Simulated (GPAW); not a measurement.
**Cost against accuracy in the optics of MgI2**

How far do the settings move the optical read-outs of MgI2? The cell comes from an older database entry, whose edges can differ from later determinations, mostly by under a per cent.

Calculated with GPAW 26.7.0; DFT, PBE, plane-wave PAW (GPAW data sets), scalar-relativistic, RPA, optical limit.

The database entry behind the starting cell has ideal inner coordinates that were not refined, so it need not match the best structure at ambient conditions.

## (1) Set-up

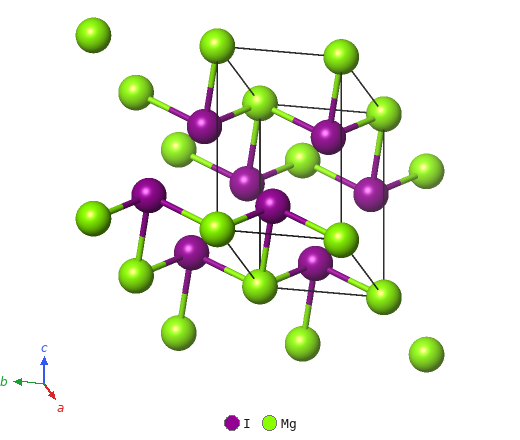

The starting structure, seen from a free direction (iodine purple, magnesium green). 2×2×1 cells are drawn. Bonds to atoms that aren't drawn are left out. Some periodic images of atoms are drawn too.

## (2) Ground state

First the ground state: is it a metal or has it a gap?

This step: DFT, PBE, plane-wave PAW (GPAW data sets), scalar-relativistic, ground state (GPAW 26.7.0).

The input, gs.py:

```python
from ase import Atoms
from ase.dft.bandgap import bandgap
from gpaw import GPAW, PW, FermiDirac

atoms = Atoms(['I', 'I', 'Mg'],
              cell=[[4.140000000019, 0.000000000000, 0.000000000000],
                    [-2.070000000009, 3.585345171684, 0.000000000000],
                    [0.000000000000, 0.000000000000, 6.880000000000]],
              scaled_positions=[[0.666666666667, 0.333333333333, 0.750000000000],
                                [0.333333333333, 0.666666666667, 0.250000000000],
                                [0.000000000000, 0.000000000000, 0.000000000000]],
              pbc=[True, True, True])
atoms.calc = GPAW(mode=PW(500), xc='PBE', kpts={'size': (6, 6, 4), 'gamma': True},
                  occupations=FermiDirac(0.05), maxiter=150, txt='gs.txt')
print('energy (eV)', atoms.get_potential_energy())
print('Fermi level (eV)', atoms.calc.get_fermi_level())
print('valence electrons', atoms.calc.get_number_of_electrons())
print('gap (eV)', bandgap(atoms.calc, output=None)[0])
print('direct gap (eV)', bandgap(atoms.calc, direct=True, output=None)[0])
atoms.calc.write('gs.gpw')
```

Command:

```console
> OMP_NUM_THREADS=1 python gs.py
```

Numbers of over 12 decimals in the logs are rounded to 6 here.

The log of the run:

```text
__  _  _
 | _ |_)|_||  |
 |__||  | ||/\| - 26.7.0

Versions:
  Python: 3.12.14
  ASE:    3.29.0
  Numpy:  2.5.5
  Scipy:  1.18.1
  Libxc:  7.0.0

Input parameters:
  mode=PW(ecut=500.0),
  kpts=MonkhorstPack(size=(6, 6, 4), gamma=True),
  maxiter=150,
  occupations=Occupations(name='fermi-dirac', width=0.05, fixmagmom=False),
  xc=XC(name='PBE')

Diagonalizing LCAO Hamiltonian
Converting LCAO to pw mode

             I
[...]
|         14 |         9.331 |     0.000 |
|         15 |         9.331 |     0.000 |

Gap: 3.508 eV
Transition (v -> c):
  (s=0, k=0, n=11, [0.00, 0.00, 0.00]) -> (s=0, k=23, n=12, [0.50, 0.50, 0.50])
Direct/indirect transitions are different
Direct gap: 3.656 eV
Transition at: (s=0, k=0, n=11, [0.00, 0.00, 0.00])

--- standard output ---
energy (eV) -7.764072
Fermi level (eV) 4.384531
valence electrons 24.0
gap (eV) 3.508350
direct gap (eV) 3.655885
[key lines of the parts left out:]
Converged in 9 steps
Free energy:      -7.764072
dipole moment: (-2.973839, -5.150840, -9.884064)  # |e|*Ang
```

The job ended after 14 s (1 thread of Arm Neoverse V2, shared host; peak memory 0.17 GiB).

This step gave:

- energy: -7.764 eV
- Fermi energy: 4.385 eV
- gap on the k-mesh: 3.508 eV
- direct gap on the mesh: 3.656 eV
- electrons: 24

There is a gap, 3.51 eV on this mesh (points off the mesh can give less), so no carriers' term is needed.

## (3) Bands for the response

The response needs many more empty bands than the density does.

This step: DFT, PBE, plane-wave PAW (GPAW data sets), scalar-relativistic, bands at fixed density (GPAW 26.7.0).

The input, nscf.py:

```python
from ase.dft.bandgap import bandgap
from gpaw import GPAW, FermiDirac

calc = GPAW('gs.gpw').fixed_density(kpts={'size': (9, 9, 5), 'gamma': True}, nbands=66, convergence={'bands': 60},
                                    occupations=FermiDirac(0.001), txt='nscf.txt')
print('gap (eV)', bandgap(calc, output=None)[0])
print('direct gap (eV)', bandgap(calc, direct=True, output=None)[0])
print('top band over the Fermi level (eV)', min(calc.get_eigenvalues(kpt=k)[59] for k in range(len(calc.get_ibz_k_points()))) - calc.get_fermi_level())
calc.write('full.gpw', mode='all')
```

Command:

```console
> OMP_NUM_THREADS=1 python nscf.py
```

The log of the run:

```text
Diagonalizing LCAO Hamiltonian
Converting LCAO to pw mode
convergence criteria:
- Maximum integral of absolute [eigenst]ate change: 4e-08 eV^2 / valence electron
maximum number of iterations: 150

SCF iterations
|iter     |      energy | eigst |  dens |
|iter:   1||             | +3.82 |       |
|iter:   2||             | +2.57 |       |
|iter:   3||             | +1.57 |       |
[...]
|iter:  16||             | -6.91 |       |
|iter:  17||             | -7.23 |       |
|iter:  18||             | -7.49c|       |
SCF steps: 18
  __  _  _
 | _ |_)|_||  |
 |__||  | ||/\| - 26.7.0

Versions:
  Python: 3.12.14
  ASE:    3.29.0
  Numpy:  2.5.5
  Scipy:  1.18.1
  Libxc:  7.0.0

Input parameters:
  mode=PW(ecut=500.0),
  convergence={'bands': 60},
  gpts=array([24, 24, 36]),
  kpts=MonkhorstPack(size=(9, 9, 5), gamma=True),
  maxiter=150,
  nbands=66,
  occupations=Occupations(name='fermi-dirac', width=0.001, fixmagmom=False),
  parallel={},
  xc=XC(name='PBE')

--- standard output ---
gap (eV) 3.483435
direct gap (eV) 3.655885
top band over the Fermi level (eV) 28.223687
```

Run time: 3.4 min. Hardware: 1 thread; peak memory 0.33 GiB.

Read-outs, printed or worked out from the files:

| Quantity | Value |
| --- | --- |
| gap on the k-mesh | 3.483 eV |

## (4) Dielectric function, RPA

Transitions between filled and empty bands, summed over the zone, give the optical response, so mesh, band count and broadening shape it.

The induced potential is part of this response.

This step: DFT, PBE, plane-wave PAW (GPAW data sets), scalar-relativistic, RPA, optical limit (GPAW 26.7.0).

The input, df.py:

```python
from gpaw.response.df import DielectricFunction

df = DielectricFunction('full.gpw', frequencies={'type': 'nonlinear', 'domega0': 0.03, 'omega2': 8},
                        ecut=60,
                        eta=0.2,
                        nbands=60,
                        txt='df.txt')
for direction in ['x', 'z']:
    df.get_dielectric_function(xc='RPA', direction=direction, filename=f'df_{direction}.csv')
```

Command:

```console
> OMP_NUM_THREADS=1 python df.py
```

The log of the run:

```text
Using integrator: PointIntegrator
NonLinearFrequencyDescriptor(from 0.000 to 109.149 eV, 548 points)
Nonperiodic BCs:  [False False False]
Using integrator: PointIntegrator
NonLinearFrequencyDescriptor(from 0.000 to 109.149 eV, 548 points)
Nonperiodic BCs:  [False False False]

Calculating chi0 body with:
    Ground state adapter containing:
    Number of spins: 1
    Number of kpoints: 405
    Number of irreducible kpoints: 50
    Number of completely occupied states: 12
    Number of partially occupied states: 12

    Linear response parametrization:
    q_c: [0.0, 0.0, 0.0]
[...]
Calculating chi0 optical extensions with:
    Ground state adapter containing:
    Number of spins: 1
    Number of kpoints: 405
    Number of irreducible kpoints: 50
    Number of completely occupied states: 12
    Number of partially occupied states: 12

    Linear response parametrization:
    Number of frequency points: 548
    Planewave cutoff: 60.0
    Number of bands: 60
    Number of planewaves: 111
    Broadening (eta): 0.2
Integrating chi0 head and wings.

Symmetries of q_c:
    Direct symmetries (Uq -> q): 12
    Indirect symmetries (TUq -> q): 0
In total 12 allowed symmetries.

50 groups of equivalent kpoints. 87.654321% reduction.

Integral kind: spectral function wings
```

It took 26 s on 1 thread; peak memory 0.55 GiB.

Numbers from this step:

| Quantity | Value |
| --- | --- |
| electronic dielectric constant ε∞, mean over x, y and z (by symmetry where fewer were run) | 4.012 |
| main peak of Im epsilon, first axis | 6.475 eV |
| centre of weight of the strongest loss peak in the window | 16.34 eV |

Values under the direct gap are tails of Lorentzian lines. Table of Im ε by photon energy; read off at these points:

| photon energy (eV) | E ∥ x | E ∥ z |
| --- | --- | --- |
| 0.0 | 0 | 0 |
| 1.0 | 0.0318 | 0.0245 |
| 2.0 | 0.0787 | 0.0600 |
| 3.0 | 0.194 | 0.145 |
| 4.0 | 1.07 | 0.775 |
| 5.0 | 4.59 | 2.39 |
| 6.0 | 5.55 | 4.46 |
| 6.3 | 6.00 | 5.42 |
| 6.5 | 6.09 | 5.35 |
| 7.0 | 5.56 | 5.07 |
| 8.0 | 5.09 | 4.55 |
| 9.0 | 2.90 | 4.69 |
| 10.0 | 2.26 | 3.24 |
| 11.0 | 1.74 | 1.94 |
| 12.0 | 1.29 | 1.13 |
| 13.0 | 1.00 | 0.925 |
| 14.0 | 0.682 | 0.822 |
| 15.0 | 0.574 | 0.667 |
| 16.0 | 0.559 | 0.493 |
| 17.0 | 0.459 | 0.471 |
| 18.0 | 0.436 | 0.373 |
| 19.0 | 0.405 | 0.390 |
| 20.0 | 0.301 | 0.316 |
| 21.0 | 0.265 | 0.262 |

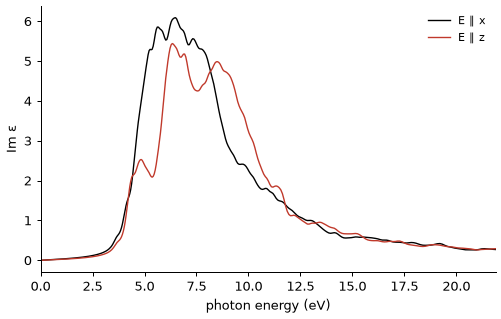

Im ε, plotted against photon energy.

The Im ε (E ∥ x) has its highest peak at 6.49 eV. 

## (5) ALDA kernel

The adiabatic LDA kernel adds short-range exchange and correlation to the response; in crystals it binds no excitons.

This step: DFT, PBE, plane-wave PAW (GPAW data sets), scalar-relativistic, linear-response TDDFT with the ALDA kernel, optical limit (GPAW 26.7.0).

Edit df.py of step 4 so:

```diff
@@ -8,2 +8,2 @@
 for direction in ['x', 'z']:
-    df.get_dielectric_function(xc='RPA', direction=direction, filename=f'df_{direction}.csv')
+    df.get_dielectric_function(xc='ALDA', direction=direction, filename=f'df_{direction}.csv')
```

Command:

```console
> OMP_NUM_THREADS=1 python df.py
```

The log of the run:

```text
Using integrator: PointIntegrator
NonLinearFrequencyDescriptor(from 0.000 to 109.149 eV, 548 points)
Nonperiodic BCs:  [False False False]
Using integrator: PointIntegrator
NonLinearFrequencyDescriptor(from 0.000 to 109.149 eV, 548 points)
Nonperiodic BCs:  [False False False]

Calculating chi0 body with:
    Ground state adapter containing:
    Number of spins: 1
    Number of kpoints: 405
    Number of irreducible kpoints: 50
    Number of completely occupied states: 12
    Number of partially occupied states: 12

    Linear response parametrization:
    q_c: [0.0, 0.0, 0.0]
[...]
Calculating chi0 optical extensions with:
    Ground state adapter containing:
    Number of spins: 1
    Number of kpoints: 405
    Number of irreducible kpoints: 50
    Number of completely occupied states: 12
    Number of partially occupied states: 12

    Linear response parametrization:
    Number of frequency points: 548
    Planewave cutoff: 60.0
    Number of bands: 60
    Number of planewaves: 111
    Broadening (eta): 0.2
Integrating chi0 head and wings.

Symmetries of q_c:
    Direct symmetries (Uq -> q): 12
    Indirect symmetries (TUq -> q): 0
In total 12 allowed symmetries.

50 groups of equivalent kpoints. 87.654321% reduction.

Integral kind: spectral function wings
```

Run time: 35 s. Hardware: 1 thread; peak memory 1.2 GiB.

Numbers from this step:

| Item | Value |
| --- | --- |
| electronic dielectric constant ε∞, mean over x, y and z (by symmetry where fewer were run) | 4.324 |
| main peak of Im epsilon, first axis | 5.607 eV |
| centre of weight of the strongest loss peak in the window | 16.52 eV |

The runs together, line E ∥ x. The Im ε, E ∥ x by photon energy; read off at these points:

| photon energy (eV) | base run | ALDA kernel |
| --- | --- | --- |
| 0.0 | 0 | 0 |
| 2.0 | 0.0787 | 0.0922 |
| 4.0 | 1.07 | 1.31 |
| 5.6 | 5.84 | 6.90 |
| 6.0 | 5.55 | 6.48 |
| 6.5 | 6.09 | 6.73 |
| 8.0 | 5.09 | 5.22 |
| 10.0 | 2.26 | 2.25 |
| 12.0 | 1.29 | 1.21 |
| 14.0 | 0.682 | 0.656 |
| 16.0 | 0.559 | 0.539 |
| 18.0 | 0.436 | 0.401 |
| 20.0 | 0.301 | 0.267 |

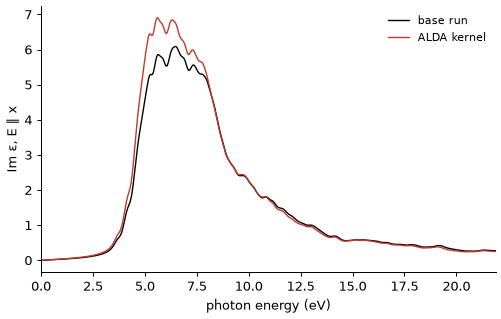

Im ε, E ∥ x, plotted against photon energy.

ε∞ goes from 4.01 to 4.32, the main peak, at 6.47 eV before, now lies at 5.61 eV (another peak of like height takes the lead) and the centre of weight of the strongest loss peak goes from 16.3 to 16.5 eV, at about the same cost with the bands' step included (this step alone took 35 s, against 26 s).

The Im ε, E ∥ x (base run) has its highest peak at 6.49 eV. 

## (6) Results

| Quantity | Value |
| --- | --- |
| electronic dielectric constant ε∞, mean over x, y and z (by symmetry where fewer were run) (RPA) | 4.01 |
| main peak of Im epsilon, first axis | 6.47 eV |
| centre of weight of the strongest loss peak in the window, first axis | 16.3 eV |

In words: ε∞ moves in “ALDA kernel” (+8 %). On the mesh the gap is 3.48 eV and the least direct gap 3.66 eV, so on this mesh the band edges lie at different points. In the base spectrum excitons and phonon-assisted transitions are missing; PBE gaps are as a rule too small, which pulls the onset down and ε∞ up. Spin-orbit coupling is left out although heavy atoms are present. The sum runs over mesh points, so small or evenly spaced maxima can still be ripples of the mesh.

[Machine, clock and banner lines and Python warnings are left out of the logs.]

[Logs are printed without paths, hosts, clocks, repeated set-up lines and the standing remarks that a program may print on its own settings, such as how far it seeks lower states.]

[Hosts, paths, dates, database ids (printed as entryN), source tags and the programs' standing remarks are cut or masked in the printed files.]
